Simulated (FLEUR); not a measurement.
# Pt: 7 runs along one coordinate

System: Pt (Fm-3m, 1 atom in the cell).
Method: Kohn-Sham DFT of a periodic cell, PBEsol, all-electron, no spin polarisation (FLEUR MaX-R8.1 (later development tree)).

The 7 runs differ only in the geometry, by an even scaling of the cell at fixed fractional positions. The structure derives from an entry of the Crystallography Open Database.

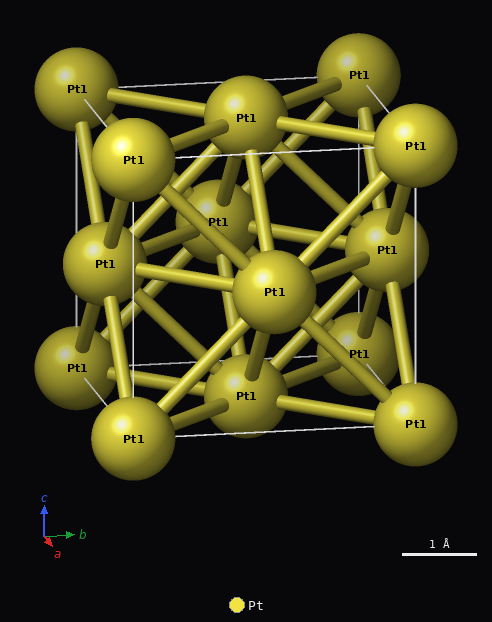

Figure 1. The structure of run 4 (ball-and-stick view of the cell 4 times as large as that of the calculation, set on its symmetry axes, seen slightly off an axis; atoms are numbered from 1 in the order of the input). An atom can appear more than once, as a periodic image.

### Input of run 4
```
<?xml version="1.0" encoding="UTF-8" standalone="no"?>
<fleurInput fleurInputVersion="0.39">
   <comment>
      Pt                                                                                                  
   </comment>
   <calculationSetup>
      <cutoffs Kmax="4.12" Gmax="12.8" GmaxXC="12.8" numbands="0"/>
      <scfLoop itmax="60" minDistance="0.00001" maxIterBroyd="15" imix="Anderson" alpha="0.05" precondParam="0.0" spinf="2.0" sdNocoIR="T"/>
      <coreElectrons ctail="T" frcor="F" kcrel="0" coretail_lmax="0"/>
      <xcFunctional name="PBEs" relativisticCorrections="F"/>
      <magnetism jspins="1"/>
      <soc l_soc="F" theta="0.0" phi="0.0" spav="F"/>
      <expertModes spex="0" secvar="F"/>
      <geometryOptimization l_f="T" forcealpha="1.0" forcemix="BFGS" epsdisp="0.0005" epsforce="0.0002"/>
      <ldaU l_linMix="F" mixParam="0.05" spinf="1.0"/>
   </calculationSetup>
   <cell>
      <bzIntegration valenceElectrons="18.0" mode="hist" fermiSmearingEnergy="0.00183747">
         <kPointListSelection listName="default-1"/>
         <!-- k-points included here -->
         <xi:include xmlns:xi="http://www.w3.org/2001/XInclude" href="kpts.xml"> </xi:include>
      </bzIntegration>
      <!-- symmetry operations included here -->
      <xi:include xmlns:xi="http://www.w3.org/2001/XInclude" href="sym.xml"> </xi:include>
      <bulkLattice scale="1.0">
         <bravaisMatrix>
            <row-1>    0.0000000000000000     3.7055639577281401     3.7055639577281401</row-1>
            <row-2>    3.7055639577281401     0.0000000000000000     3.7055639577281401</row-2>
            <row-3>    3.7055639577281401     3.7055639577281401     0.0000000000000000</row-3>
         </bravaisMatrix>
      </bulkLattice>
   </cell>
   <atomSpecies>
      <species name="Platinum (Pt)" element="Pt" atomicNumber="78">
         <mtSphere radius="2.38" gridPoints="803" logIncrement="0.017"/>
         <atomicCutoffs lmax="10" lnonsphr="10"/>
         <electronConfig flipSpins="F">
            <coreConfig>(1s1/2) (2s1/2) (2p1/2) (2p3/2) (3s1/2) (3p1/2) (3p3/2) (4s1/2) (3d3/2) (3d5/2) (4p1/2) (4p3/2) (4d3/2) (4d5/2) (4f5/2) (4f7/2)</coreConfig>
            <valenceConfig>(5s1/2) (5p1/2) (5p3/2) (6s1/2) (5d3/2) (5d5/2)</valenceConfig>
            <stateOccupation state="(6s1/2)" spinUp="0.500000" spinDown="0.500000"/>
            <stateOccupation state="(5d3/2)" spinUp="1.800000" spinDown="1.800000"/>
            <stateOccupation state="(5d5/2)" spinUp="2.700000" spinDown="2.700000"/>
         </electronConfig>
         <energyParameters s="6" p="6" d="5" f="5"/>
         <lo type="SCLO" l="0" n="5" eDeriv="0"/>
         <lo type="SCLO" l="1" n="5" eDeriv="0"/>
         <lo type="SCLO" l="1" n="5" eDeriv="1"/>
         <lo type="SCLO" l="2" n="5" eDeriv="2"/>
         <lo type="SCLO" l="3" n="5" eDeriv="2"/>
      </species>
   </atomSpecies>
   <atomGroups>
      <atomGroup species="Platinum (Pt)">
         <relPos label="                   1">.0000000000 .0000000000 .0000000000</relPos>
         <force calculate="T" relaxXYZ="TTT"/>
      </atomGroup>
   </atomGroups>
   <output dos="F" band="F" slice="F">
      <checks vchk="F" cdinf="F"/>
      <bandDOS minEnergy="-.5*Htr" maxEnergy="0.5*Htr" sigma="0.015" storeEVData="T"/>
      <vacuumDOS vacdos="F" integ="F" star="F" nstars="0" locx1="0.0" locy1="0.0" locx2="0.0" locy2="0.0" nstm="0" tworkf="0.0"/>
      <unfoldingBand unfoldBand="F" supercellX="1" supercellY="1" supercellZ="1"/>
      <plotting iplot="0" polar="F">
         <plot TwoD="T" vec1="  1.0  0.0  0.0" vec2="  0.0  1.0  0.0" vec3="  0.0  0.0  1.0" zero="  0.0  0.0  0.0" file="plot"/>
      </plotting>
      <chargeDensitySlicing numkpt="0" minEigenval="0.0" maxEigenval="0.0" nnne="0" pallst="F"/>
      <specialOutput eonly="F"/>
      <moessbauerParams electricFieldGradient="T" isomerShift="T" coreHyperfine="T" valenceHyperfine="T"/>
      <magneticCircularDichroism mcd="F" energyLo="-10.0" energyUp="0.0"/>
   </output>
  <!-- We include the file relax.xml here to enable relaxations (see documentation) -->
  <xi:include xmlns:xi="http://www.w3.org/2001/XInclude" href="relax.xml"> <xi:fallback/> </xi:include>
</fleurInput>
```

Command:
```bash
inpgen -f crystal.txt -profile fastHighL; fleur_MPI
```

Lattice vectors (Å) and fractional positions of run 4:
```
   0.000000    1.960900    1.960900
   1.960900    0.000000    1.960900
   1.960900    1.960900    0.000000
Pt  0.000000  0.000000  0.000000
```

Run 6 has the same physical settings and fractional positions; its lattice vectors (Å) are:
```
   0.000000    1.986704    1.986704
   1.986704    0.000000    1.986704
   1.986704    1.986704    0.000000
```

### Results, with one run withheld

| run | volume per atom (Å³) | free energy per atom, from the lowest run given (meV) |
| --- | --- | --- |
| 1 | 14.175 | 51.71 |
| 2 | 14.477 | 21.18 |
| 3 | 14.778 | 4.65 |
| 4 | 15.080 | 0.00 |
| 5 | 15.381 | 6.12 |
| 6 | 15.683 | ? |
| 7 | 15.985 | 45.72 |

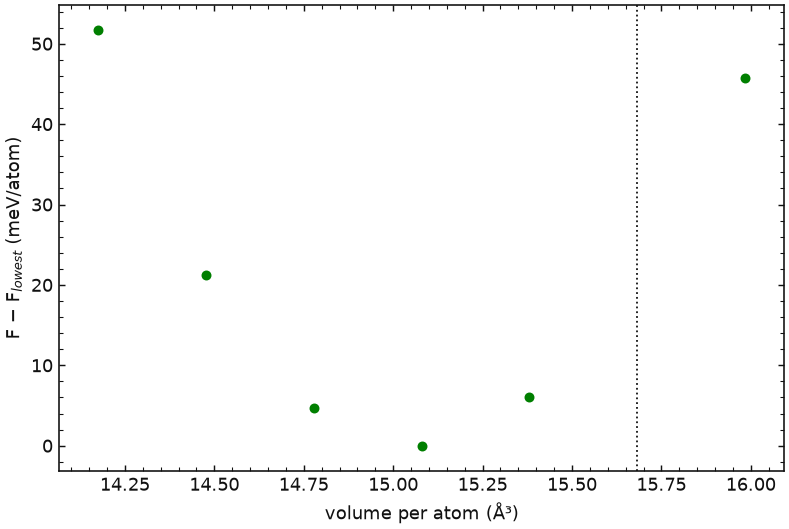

Figure 2. Free energy per atom of the runs given; the dotted line marks run 6.

Estimate the energy of run 6 from the others.

A cubic polynomial in V^(−2/3) (the Birch–Murnaghan form), fitted to the 6 runs given, misses them by at most 0.06 meV per atom. With x = V^(−2/3) − 0.16471 Å⁻², it reads F = 0.4724 + 1518.4 x + 1.1348e+06 x² + 4.1394e+06 x³ (meV per atom). At run 6 it gives 21.74 meV per atom, and the run itself gives 21.83. The fit has its minimum at 15.052 Å³ per atom, where V d²F/dV² gives 287 GPa: the bulk modulus at this level, since symmetry fixes the shape and the positions.

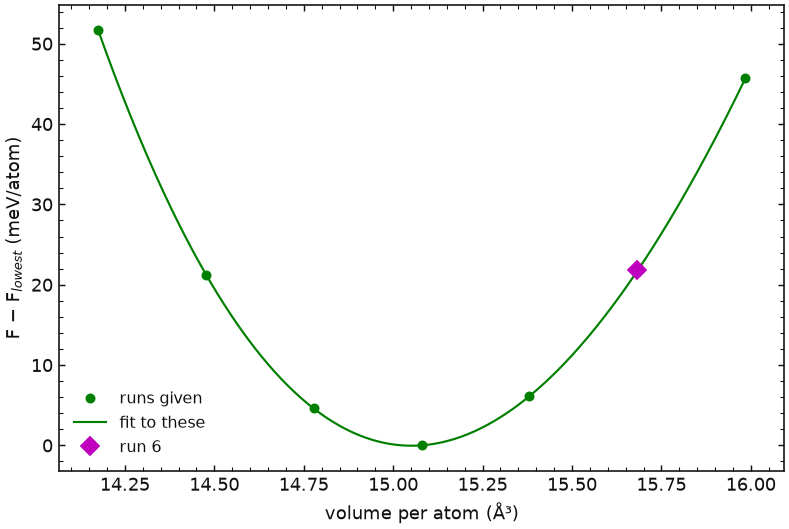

Figure 3. The fit and the withheld run.

### Output (run 6)
```
Welcome to FLEUR        (www.flapw.de)
      MaX-Release 8.1          (www.max-centre.eu)

 ========== k-point set info ==========
 Selected k-point list: default-1
 k-point list type: mesh
 12 x 12 x 12
 Number of k points: 72

 ------------Calculation Setup---------------------------
 Number of MPI-tasks      :            1
 Number of PE/node        :            1
 Number of OMP-threads    :            1
 Most efficient MPI parallelization for:
           1           2           3           4           6           8           9          12          18          24          36          72
 Additional eigenvalue parallelization possible
 Number of basis functions:          172
 Approximate size of matrices (H+S) per k-point:         0.000 GB
 --------------------------------------------------------

 Iteration:     1   Distance:      18.07257141 me/bohr^3

 Iteration:     2   Distance:      16.20330021 me/bohr^3

 Iteration:     3   Distance:       6.93347502 me/bohr^3

 Iteration:     4   Distance:       3.65682453 me/bohr^3

 Iteration:     5   Distance:       3.56701214 me/bohr^3

 Iteration:     6   Distance:       0.22552100 me/bohr^3

 Iteration:     7   Distance:       0.26691785 me/bohr^3

 Iteration:     8   Distance:       0.02029290 me/bohr^3

 Iteration:     9   Distance:       0.01699038 me/bohr^3

 Iteration:    10   Distance:       0.00158215 me/bohr^3

 Iteration:    11   Distance:       0.00035341 me/bohr^3

 Iteration:    12   Distance:       0.00005251 me/bohr^3

 Iteration:    13   Distance:       0.00000086 me/bohr^3

 ********************************************************************
 Run finished successfully
 Stop message:
   all done
 ********************************************************************
```

Notes: Spin–orbit coupling is left out, which matters for Pt.

Wall time of the runs: PBEsol equation of state (6 runs), 12 to 15 s each; PBEsol single point, 25 s. They ran on one thread of Arm Neoverse V2. Each time covers all that its run computed. The hosts were shared, so the times are rough.
